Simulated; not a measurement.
# ZnCl2 (I-42d): Te_Cl, q = −1

Aim: the structure, spin and electronic states of Te_Cl in ZnCl2 (I-42d) with charge −1. The model is a cell of 72 host atoms with 1 Cl taken out and 1 Te put in.

Program: an electronic-structure code. Level of theory: plane-wave PAW DFT, PBEsol; relaxation and single points of a defect supercell at fixed charge in a uniform background. Results are calculated unless marked as measured.

## (1) The starting structure

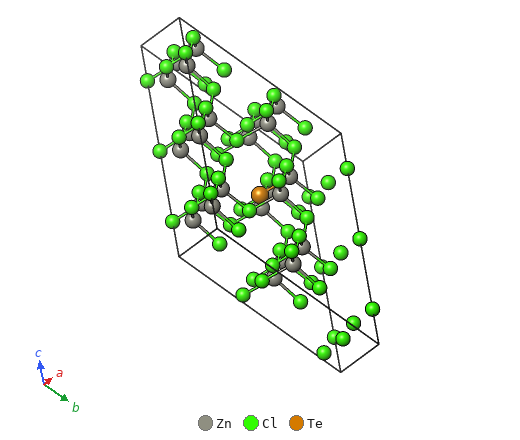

The starting structure, seen slightly off an axis (zinc grey, chlorine green, tellurium orange). Bonds to atoms that aren't drawn are left out. Some periodic images of atoms are drawn too.

The cell holds 72 atoms: 24 Zn, 47 Cl and 1 Te. Its edges and angles: a = 12.697 Å, b = 12.697 Å, c = 19.045 Å, α = 127.7°, β = 127.7°, γ = 77.2°. It derives from ZnCl2 (space group I-42d). Nearest the centre at fractional (0.188, 0.448, 0.341): Te11 at 0.00 Å, Zn26 at 2.27 Å, Zn25 at 2.27 Å, Cl27 at 3.65 Å, Cl63 at 3.65 Å, Cl42 at 3.65 Å, Cl30 at 3.65 Å, Cl28 at 3.79 Å. The cell carries charge −1.

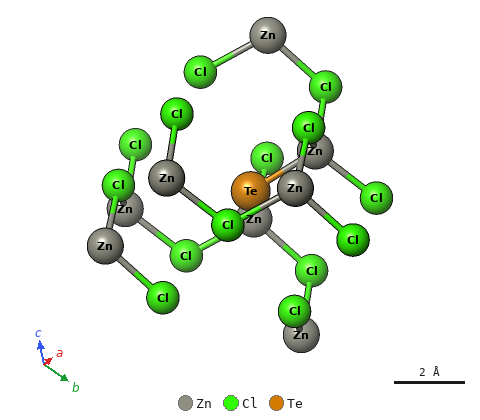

The atoms within 5 Å of the centre.

Screening for the image-charge correction: ε∞ = (2.95, 2.95, 3.06), ε0 = (4.67, 4.67, 6.19), computed on the host (DFPT, PBEsol).

The cell's shortest repeat is 12.7 Å.

## (2) Relaxing the atoms, PBEsol

Each atom starts 0.05 Å or so off its site in a random direction. Forces are taken at one point at (¼, ¼, ¼). The cell holds 1 electron more than the neutral one, with a uniform background that keeps it neutral on the whole.

qm1.relax/input.yaml

```yaml
crystal:
  lattice:
    - [-5.59994507, 5.59994507, 9.92403999]
    - [5.59994507, -5.59994507, 9.92403999]
    - [8.3999176, 8.3999176, -14.88605998]
  atoms:
    - { symbol: Zn, position: [0.375, 0.125, 0.16666667] }
    - { symbol: Zn, position: [0.0, 0.0, 0.0] }
    - { symbol: Cl, position: [0.05164245, 0.0625, 0.1594283] }
    - { symbol: Cl, position: [0.4375, 0.17664245, 0.32609497] }
    - { symbol: Cl, position: [0.1875, 0.44835755, 0.00723837] }
    - { symbol: Cl, position: [0.32335755, 0.3125, 0.17390503] }
    - { symbol: Zn, position: [0.375, 0.125, 0.5] }
    - { symbol: Zn, position: [0.0, 0.0, 0.33333333] }
    - { symbol: Cl, position: [0.05164245, 0.0625, 0.49276163] }
    - { symbol: Cl, position: [0.4375, 0.17664245, 0.6594283] }
    - { symbol: Te, position: [0.1875, 0.44835755, 0.3405717] }
    - { symbol: Cl, position: [0.32335755, 0.3125, 0.50723837] }
    - { symbol: Zn, position: [0.375, 0.125, 0.83333333] }
    - { symbol: Zn, position: [0.0, 0.0, 0.66666667] }
    - { symbol: Cl, position: [0.05164245, 0.0625, 0.82609497] }
    - { symbol: Cl, position: [0.4375, 0.17664245, 0.99276163] }
    - { symbol: Cl, position: [0.1875, 0.44835755, 0.67390503] }
    - { symbol: Cl, position: [0.32335755, 0.3125, 0.8405717] }
    - { symbol: Zn, position: [0.375, 0.625, 0.16666667] }
    - { symbol: Zn, position: [0.0, 0.5, 0.0] }
    - { symbol: Cl, position: [0.05164245, 0.5625, 0.1594283] }
    - { symbol: Cl, position: [0.4375, 0.67664245, 0.32609497] }
    - { symbol: Cl, position: [0.1875, 0.94835755, 0.00723837] }
    - { symbol: Cl, position: [0.32335755, 0.8125, 0.17390503] }
    - { symbol: Zn, position: [0.375, 0.625, 0.5] }
    - { symbol: Zn, position: [0.0, 0.5, 0.33333333] }
    - { symbol: Cl, position: [0.05164245, 0.5625, 0.49276163] }
    - { symbol: Cl, position: [0.4375, 0.67664245, 0.6594283] }
    - { symbol: Cl, position: [0.1875, 0.94835755, 0.3405717] }
    - { symbol: Cl, position: [0.32335755, 0.8125, 0.50723837] }
    - { symbol: Zn, position: [0.375, 0.625, 0.83333333] }
    - { symbol: Zn, position: [0.0, 0.5, 0.66666667] }
    - { symbol: Cl, position: [0.05164245, 0.5625, 0.82609497] }
    - { symbol: Cl, position: [0.4375, 0.67664245, 0.99276163] }
    - { symbol: Cl, position: [0.1875, 0.94835755, 0.67390503] }
    - { symbol: Cl, position: [0.32335755, 0.8125, 0.8405717] }
    - { symbol: Zn, position: [0.875, 0.125, 0.16666667] }
    - { symbol: Zn, position: [0.5, 0.0, 0.0] }
    - { symbol: Cl, position: [0.55164245, 0.0625, 0.1594283] }
    - { symbol: Cl, position: [0.9375, 0.17664245, 0.32609497] }
    - { symbol: Cl, position: [0.6875, 0.44835755, 0.00723837] }
    - { symbol: Cl, position: [0.82335755, 0.3125, 0.17390503] }
    - { symbol: Zn, position: [0.875, 0.125, 0.5] }
    - { symbol: Zn, position: [0.5, 0.0, 0.33333333] }
    - { symbol: Cl, position: [0.55164245, 0.0625, 0.49276163] }
    - { symbol: Cl, position: [0.9375, 0.17664245, 0.6594283] }
    - { symbol: Cl, position: [0.6875, 0.44835755, 0.3405717] }
    - { symbol: Cl, position: [0.82335755, 0.3125, 0.50723837] }
    - { symbol: Zn, position: [0.875, 0.125, 0.83333333] }
    - { symbol: Zn, position: [0.5, 0.0, 0.66666667] }
    - { symbol: Cl, position: [0.55164245, 0.0625, 0.82609497] }
    - { symbol: Cl, position: [0.9375, 0.17664245, 0.99276163] }
    - { symbol: Cl, position: [0.6875, 0.44835755, 0.67390503] }
    - { symbol: Cl, position: [0.82335755, 0.3125, 0.8405717] }
    - { symbol: Zn, position: [0.875, 0.625, 0.16666667] }
    - { symbol: Zn, position: [0.5, 0.5, 0.0] }
    - { symbol: Cl, position: [0.55164245, 0.5625, 0.1594283] }
    - { symbol: Cl, position: [0.9375, 0.67664245, 0.32609497] }
    - { symbol: Cl, position: [0.6875, 0.94835755, 0.00723837] }
    - { symbol: Cl, position: [0.82335755, 0.8125, 0.17390503] }
    - { symbol: Zn, position: [0.875, 0.625, 0.5] }
    - { symbol: Zn, position: [0.5, 0.5, 0.33333333] }
    - { symbol: Cl, position: [0.55164245, 0.5625, 0.49276163] }
    - { symbol: Cl, position: [0.9375, 0.67664245, 0.6594283] }
    - { symbol: Cl, position: [0.6875, 0.94835755, 0.3405717] }
    - { symbol: Cl, position: [0.82335755, 0.8125, 0.50723837] }
    - { symbol: Zn, position: [0.875, 0.625, 0.83333333] }
    - { symbol: Zn, position: [0.5, 0.5, 0.66666667] }
    - { symbol: Cl, position: [0.55164245, 0.5625, 0.82609497] }
    - { symbol: Cl, position: [0.9375, 0.67664245, 0.99276163] }
    - { symbol: Cl, position: [0.6875, 0.94835755, 0.67390503] }
    - { symbol: Cl, position: [0.82335755, 0.8125, 0.8405717] }
  host:
    repeats: [2, 2, 3]
    atoms:
      - { symbol: Zn, position: [0.75, 0.25, 0.5] }
      - { symbol: Zn, position: [0.0, 0.0, 0.0] }
      - { symbol: Cl, position: [0.1032849, 0.125, 0.4782849] }
      - { symbol: Cl, position: [0.875, 0.3532849, 0.9782849] }
      - { symbol: Cl, position: [0.375, 0.8967151, 0.0217151] }
      - { symbol: Cl, position: [0.6467151, 0.625, 0.5217151] }
total_charge: -1
basis:
  ecutwfc: 420
  xc_grid: 2
hamiltonian:
  xc: pbesol
kpoints:
  mp_grid: { grid: [1, 1, 1], shift: [0.25, 0.25, 0.25] }
scf:
  occupations: { method: fixed }
  max_iter: 100
output:
  forces: true
  charged_corrections:
    epsilon: [2.95, 2.95, 3.06]
    static_epsilon: [4.67, 4.67, 6.19]
    defect_position: [0.1875, 0.446186, 0.339124]
relax:
  f_tol: 0.03
  max_steps: 80
  random_displacement: { amplitude: 0.05, seed: 3609 }
checkpoint:
  write: "../qm1.relax.run"
  compress: false
  write_wavefunctions: true
  write_every: 100000
```

Launch:

```sh
dft run input.yaml --threads 4 --pin off --max-ram 6594MiB --backend cpu --events-out ev --progress --plain --runs-dir out
```

Numbers of over 12 decimals in the logs are rounded to 6 here.

Output:

```text
[... repeated set-up lines and file paths are left out, and long positions are rounded to six places ...]
Engine: dft, aarch64-unknown-linux-gnu
Pseudopotentials: kind: paw
Pseudopotential: Zn, paw, valence charge 12, recommended cutoff 420 eV (normal), Zn.paw
Pseudopotential: Cl, paw, valence charge 7, recommended cutoff 420 eV (normal), Cl.paw
Pseudopotential: Te, paw, valence charge 16, recommended cutoff 420 eV (normal), Te.paw
Functional definition: PBEsol
  exchange = pbesol_x
  correlation = pbesol_c
Crystal: 72 atoms, lattice volume = 1867.271 Å³
Basis set: ecut = 420 eV, 36509 PW (Γ), exchange–correlation on 180×180×256 points (8 copies of the dense FFT grid, shifted against one another)
Bands: 389, of which v1, the nominal top of the filled ones, is band 317 counted from 1 (316 counted from 0)
Symmetry: 1 space group operations
k-points: 1
Non-local potential: Zn, projectors of the file, l = 0: 2, l = 1: 2, l = 2: 3, l = 3: 1
Non-local potential: Cl, projectors of the file, l = 0: 2, l = 1: 2, l = 2: 2
Non-local potential: Te, projectors of the file, l = 0: 2, l = 1: 2, l = 2: 2, l = 3: 2
PAW form: soft (Blöchl's): semilocal exchange-correlation on the pseudo side does not see the compensation charge
PAW frozen core: Zn, regenerated for the run's functional, and the local potential with it (the file was generated under x = pbe(κ = 0.804, μ = 0.219515), c = pbe(β = 0.066725))
PAW frozen core: Cl, regenerated for the run's functional, and the local potential with it (the file was generated under x = pbe(κ = 0.804, μ = 0.219515), c = pbe(β = 0.066725))
PAW frozen core: Te, regenerated for the run's functional, and the local potential with it (the file was generated under x = pbe(κ = 0.804, μ = 0.219515), c = pbe(β = 0.066725))
PAW one-centre angular grid: Zn, 590 points (default); XC on 64 Gauss nodes
PAW one-centre angular grid: Cl, 110 points (default); XC on 64 Gauss nodes
PAW one-centre angular grid: Te, 590 points (default); XC on 64 Gauss nodes
Initial density: superposition of atomic densities (neutral atoms scaled as one to the charged cell's electrons: chi_scale 0, normalization atom), corrected by the library's trained network
Initial wavefunctions: pseudopotential atomic-orbital guess
Functional: x = pbesol(κ = 0.804, μ = 0.123457), c = pbesol(β = 0.046)
SCF iter   1: F=—  HF=-135574.634814 eV  |F-HF|=—  |Δ(HF+E_count)|=         —  Δρ=8.40e-3  dr2=1.44e0  ethr=1.77e-3  ⟨swp⟩=5.0  Hψ=1275  notcnv=0  defer=68
preconditioner: auto → Resta (q_TF=auto, 2.279 Å⁻¹)  ε∞=4.3  [insulator: Δε(μ)=2.252 eV  Ē_g=11.767 eV  n_scr=374 (ndim 8)  ℏωp=21.5 eV  f_vac=0.143  ε∞_Penn≈4.3]
SCF iter   2: F=—  HF=-135574.236141 eV  |F-HF|=—  |Δ(HF+E_count)|=   3.99e-1  Δρ=2.13e-3  dr2=2.62e-1  ethr=2.27e-4  ⟨swp⟩=2.0  Hψ=689  notcnv=0  defer=70
SCF iter   3: F=—  HF=-135574.150942 eV  |F-HF|=—  |Δ(HF+E_count)|=   8.52e-2  Δρ=1.82e-3  dr2=9.84e-2  ethr=4.13e-5  ⟨swp⟩=2.0  Hψ=690  notcnv=0  defer=70
SCF iter   4: F=—  HF=-135574.121977 eV  |F-HF|=—  |Δ(HF+E_count)|=   2.90e-2  Δρ=6.38e-4  dr2=1.27e-2  ethr=1.55e-5  ⟨swp⟩=3.0  Hψ=639  notcnv=0  defer=70
SCF iter   5: F=—  HF=-135574.123688 eV  |F-HF|=—  |Δ(HF+E_count)|=   1.71e-3  Δρ=1.91e-4  dr2=8.27e-4  ethr=2.00e-6  ⟨swp⟩=2.0  Hψ=740  notcnv=0  defer=70
SCF iter   6: F=—  HF=-135574.124158 eV  |F-HF|=—  |Δ(HF+E_count)|=   4.70e-4  Δρ=2.14e-4  dr2=4.91e-4  ethr=1.30e-7  ⟨swp⟩=2.0  Hψ=638  notcnv=0  defer=70
SCF iter   7: F=—  HF=-135574.123898 eV  |F-HF|=—  |Δ(HF+E_count)|=   2.60e-4  Δρ=4.25e-5  dr2=3.50e-5  ethr=7.74e-8  ⟨swp⟩=2.0  Hψ=586  notcnv=0  defer=70
SCF iter   8: F=-135574.123919 eV  HF=-135574.123920 eV  |F-HF|=1.05e-6  |Δ(HF+E_count)|=   2.21e-5  Δρ=1.37e-5  dr2=4.08e-6  ethr=3.55e-9  ⟨swp⟩=5.0  Hψ=1293  notcnv=0
SCF 1 converged in 8 iterations: F = -135574.123919 eV  dr2 = 4.08e-6
  greatest PAW one-centre occupation: 0.999 electrons in one spin orbital (limit 2), on the Te atom at site 10 (counted from 0), in its partial waves of l = 2
relax step   1: F+E_penalty+E_count = -135574.12391910 eV  Δ(F+E_penalty+E_count) = +0.000e0 eV  max|allowed force component| = 4.160e0 eV/Å  Δτ_max = 0.0000 Å  (8 SCF iters, dr2 threshold 2.25e-5 eV, accepted)
[... the SCF cycles and remarks between the steps are left out from here to the last step ...]
relax step   2: F+E_penalty+E_count = -135575.23157357 eV  Δ(F+E_penalty+E_count) = -1.108e0 eV  max|allowed force component| = 1.343e0 eV/Å  Δτ_max = 0.1947 Å  (6 SCF iters, dr2 threshold 1.00e-4 eV, accepted)
relax step   3: F+E_penalty+E_count = -135575.79845276 eV  Δ(F+E_penalty+E_count) = -5.669e-1 eV  max|allowed force component| = 3.791e-1 eV/Å  Δτ_max = 0.1977 Å  (6 SCF iters, dr2 threshold 1.00e-4 eV, accepted)
relax step   4: F+E_penalty+E_count = -135575.90653990 eV  Δ(F+E_penalty+E_count) = -1.081e-1 eV  max|allowed force component| = 1.237e-1 eV/Å  Δτ_max = 0.0988 Å  (7 SCF iters, dr2 threshold 1.14e-5 eV, accepted)
relax step   5: F+E_penalty+E_count = -135575.94773357 eV  Δ(F+E_penalty+E_count) = -4.119e-2 eV  max|allowed force component| = 1.116e-1 eV/Å  Δτ_max = 0.1766 Å  (8 SCF iters, dr2 threshold 1.22e-6 eV, accepted)
relax step   6: F+E_penalty+E_count = -135575.95935849 eV  Δ(F+E_penalty+E_count) = -1.162e-2 eV  max|allowed force component| = 1.208e-1 eV/Å  Δτ_max = 0.0954 Å  (8 SCF iters, dr2 threshold 1.33e-6 eV, accepted)
relax step   7: F+E_penalty+E_count = -135575.96844580 eV  Δ(F+E_penalty+E_count) = -9.087e-3 eV  max|allowed force component| = 2.693e-2 eV/Å  Δτ_max = 0.0283 Å  (5 SCF iters, dr2 threshold 1.19e-5 eV, accepted)
iter 1 solved again at ethr=1.51e-9 eV; its pass at ethr=3.10e-3 eV (dr2=9.60e-6 eV) is discarded
SCF iter   1: F=—  HF=-135575.968449 eV  |F-HF|=—  |Δ(HF+E_count)|=         —  Δρ=1.72e-5  dr2=9.59e-6  ethr=1.51e-9  ⟨swp⟩=1.0  Hψ=978  notcnv=0  defer=68
SCF iter   2: F=—  HF=-135575.968448 eV  |F-HF|=—  |Δ(HF+E_count)|=   3.36e-7  Δρ=1.03e-5  dr2=4.49e-6  ethr=1.51e-9  ⟨swp⟩=2.0  Hψ=580  notcnv=0  defer=68
SCF iter   3: F=—  HF=-135575.968449 eV  |F-HF|=—  |Δ(HF+E_count)|=   5.88e-7  Δρ=6.71e-6  dr2=2.06e-6  ethr=7.08e-10  ⟨swp⟩=2.0  Hψ=446  notcnv=0  defer=68
SCF iter   4: F=-135575.968450 eV  HF=-135575.968450 eV  |F-HF|=4.04e-8  |Δ(HF+E_count)|=   8.09e-7  Δρ=1.13e-6  dr2=3.82e-8  ethr=1.58e-11  ⟨swp⟩=3.0  Hψ=1588  notcnv=0
SCF 8 converged in 4 iterations: F = -135575.968450 eV  dr2 = 3.82e-8
relax step   8: F+E_penalty+E_count = -135575.96844990 eV  Δ(F+E_penalty+E_count) = -4.093e-6 eV  max|allowed force component| = 2.706e-2 eV/Å  Δτ_max = 0.0000 Å  (4 SCF iters, accepted)
NSCF: frozen V_eff on 1 k-points
the band table was solved once a step of the walk had ended and its energy, with any forces and stress, was formed, with the checks that follow a solve (1636 applications of the Hamiltonian). They found nothing against the state; [...]
SCF converged after 4 iterations
Free energy (F): -135575.968450 eV
Harris-Foulkes:  -135575.968450 eV  (|F-HF|=4.04e-8)
Internal energy: -135575.968450 eV  (E = F + TS)
E sigma→0 (E₀):  -135575.968450 eV
Fermi energy:    3.850156 eV
--- Per-component energies (eV) ---
  E_band       = -2452.119864
  E_kinetic    = 10876.215284
  E_local      = -70695.274376  (includes V_loc(G=0)·N_el)
  E_nonlocal   = 15900.115792
  E_hartree    = 29182.650619
  E_xc         = -8329.807815
  E_vxc        = -7028.927285  (∫ρ·V_xc dr)
  E_paw        = -77796.298085  (= ΣΔE_a)
  E_vpaw       = -9869.546751  (= ΣTr[D̂ρ^β])
  E_aug_tail   = -0.004606  (compensation charges beyond the density's cutoff)
  E_ewald      = -34736.762905
  E_core_change = 23.197642  (= ΣΔE_core)
  E_smearing   = -0.000000  (= −TS)
  E_closure    = 0.000000  (closes the sum)
  E_deformation_potential = -8.811100  (in the stress; not in F)
  Σ components = -135575.968450   (vs F -135575.968450, Δ=0.00e0)
--- Forces (eV/Å), atoms counted from 1 ---
  atom   1  Zn    -0.00379302     0.00772651     0.01248883
  atom   2  Zn     0.00777510    -0.00172850    -0.00100261
  [... 3 atoms left out ...]
  atom   6  Cl     0.00378100    -0.00752766    -0.00249654
  [... 4 atoms left out ...]
  atom  11  Te    -0.02216731     0.00286063     0.00465316
  [... 13 atoms left out ...]
  atom  25  Zn     0.00469819     0.00604250     0.00818467
  atom  26  Zn     0.00890126    -0.00324641    -0.01750318
  atom  27  Cl    -0.00868174     0.00290794     0.00930746
  atom  28  Cl     0.00189994    -0.01310768     0.00815256
  [... 1 atom left out ...]
  atom  30  Cl    -0.01379960    -0.00603719    -0.01130855
  [... 11 atoms left out ...]
  atom  42  Cl     0.00808301    -0.00552104     0.01393948
  [... 15 atoms left out ...]
  atom  58  Cl     0.00421251     0.01057166    -0.00564673
  [... 4 atoms left out ...]
  atom  63  Cl     0.02705943     0.01052028    -0.01504358
  [... 9 atoms left out ...]
  max |Σ_I F_I| component: 4.43e-5 eV/Å
--- Charged-cell corrections in eV (Makov–Payne, q = -1.000 e, ε = [4.670, 4.670, 6.190]) ---
  F (periodic)     = -135575.968450  (uncorrected; the corrections below are reported, never added to it)
  E_corr1          = +0.325132  (monopole, q²α_M/2ε̄L, of the cell on which ε is isotropic)
  F Makov-Payne    = -135575.643318  (F + E_corr1; no measured alignment; for a localised charge, not one spread in a band: unchecked)
  no potential alignment in this run, which stands beside a crystal: run the host's input off dft write-host-input, and read the two finished runs by dft place-levels (neither reads a slab, a wire or a sheet, whose cell leaves a vacuum)
--- Band table (eV) ---
  k-point 0: bands = ["-31.2954", "-31.2742", "-31.1454", "-31.1257", [... 381 left out ...] "9.8770", "9.8885", "9.9674", "9.9952"]
--- Relaxed structure (8 steps of the walk, 8 accepted, 0 SCFs on fresh bases) ---
  F+E_penalty+E_count = -135575.96844990 eV   max|allowed force component| = 2.706e-2 eV/Å
  atoms:
    - { symbol: Zn, position: [0.378589, 0.129946, 0.170444] }
    - { symbol: Zn, position: [-0.002762, 0.000926, -0.000153] }
    [... 3 atoms left out ...]
    - { symbol: Cl, position: [0.341745, 0.313335, 0.172454] }
    [... 4 atoms left out ...]
    - { symbol: Te, position: [0.187794, 0.400308, 0.308110] }
    [... 13 atoms left out ...]
    - { symbol: Zn, position: [0.368893, 0.609558, 0.489481] }
    - { symbol: Zn, position: [0.005539, 0.488426, 0.325827] }
    - { symbol: Cl, position: [0.052649, 0.569404, 0.493223] }
    - { symbol: Cl, position: [0.454062, 0.684802, 0.666314] }
    [... 1 atom left out ...]
    - { symbol: Cl, position: [0.326445, 0.815087, 0.513088] }
    [... 11 atoms left out ...]
    - { symbol: Cl, position: [0.801707, 0.310477, 0.173728] }
    [... 15 atoms left out ...]
    - { symbol: Cl, position: [0.919723, 0.668338, 0.318989] }
    [... 4 atoms left out ...]
    - { symbol: Cl, position: [0.572971, 0.586161, 0.507498] }
    [... 9 atoms left out ...]
```

Run time: 5.2 min. Hardware: 4 threads of Arm Neoverse V2, shared host; peak memory 4.1 GiB.

Relaxation path:

```
step  energy less that of the first step (eV)  largest force component (eV/Å)
   1                                   0.0000                          4.1597
   2                                  -1.1077                          1.3433
   3                                  -1.6745                          0.3791
   4                                  -1.7826                          0.1237
   5                                  -1.8238                          0.1116
   6                                  -1.8354                          0.1208
   7                                  -1.8445                          0.0269
   8                                  -1.8445                          0.0271
```

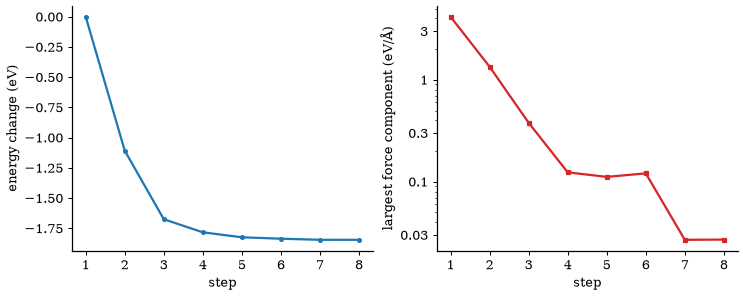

Energy and largest force along the relaxation.

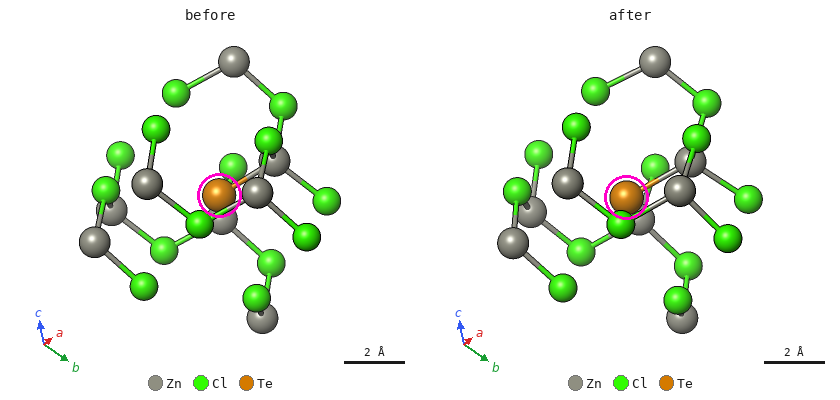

Before and after: the atoms that start within 5 Å of the centre. Te11, which moves most, is ringed if it is among them.

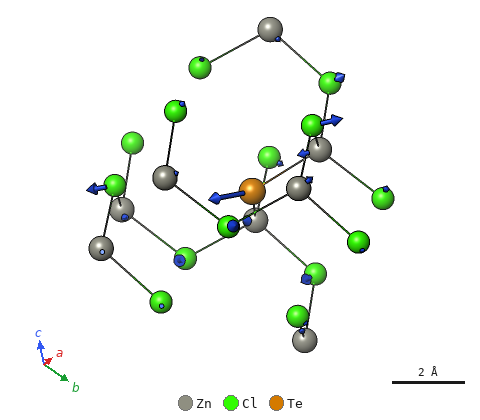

Displacements in the relaxation from the typed sites near the centre, exaggerated, the mean shift taken out; the longest in the cell stands for 0.54 Å.

The atoms that moved most (Å, from the sites as typed, ahead of the random displacement, the mean shift of all atoms taken out):

```
atom      dx      dy      dz  length
Te11  -0.536  -0.005   0.002   0.536
Cl42   0.116  -0.114  -0.239   0.289
Cl63   0.144   0.108   0.220   0.284
 Cl3  -0.125  -0.088  -0.213   0.262
 Cl6  -0.103   0.083   0.205   0.245
Cl58   0.001  -0.115  -0.160   0.197
Cl28   0.018   0.102   0.136   0.171
Zn26  -0.152   0.030   0.045   0.161
```

The largest force component ends at 0.0271 eV/Å, within the tolerance of 0.03 eV/Å. The energy fell by 1.84 eV, counted from the randomly displaced start.

Neighbours of Te11 at the end:

```
atom  distance (Å)
Zn26         2.463
Zn25         2.464
 Cl6         3.666
 Cl3         3.690
Cl52         3.759
 Cl4         3.795
Cl21         3.891
Cl12         3.892
Cl63         3.922
Cl42         3.933
```

[end of part 1 of 2]

[Logs are printed without paths, hosts, clocks, repeated set-up lines and the standing remarks that a program may print on its own settings, such as how far it seeks lower states.]

[Hosts, paths, dates, database ids (printed as entryN), source tags and the programs' standing remarks are cut or masked in the printed files.]

[A defect's name tells the site on which it was built; relaxed atoms can leave that site.]

[For some hosts the program warned that the k-mesh of the response run may be too coarse for force constants and the static dielectric constant; such warnings are not shown here.]
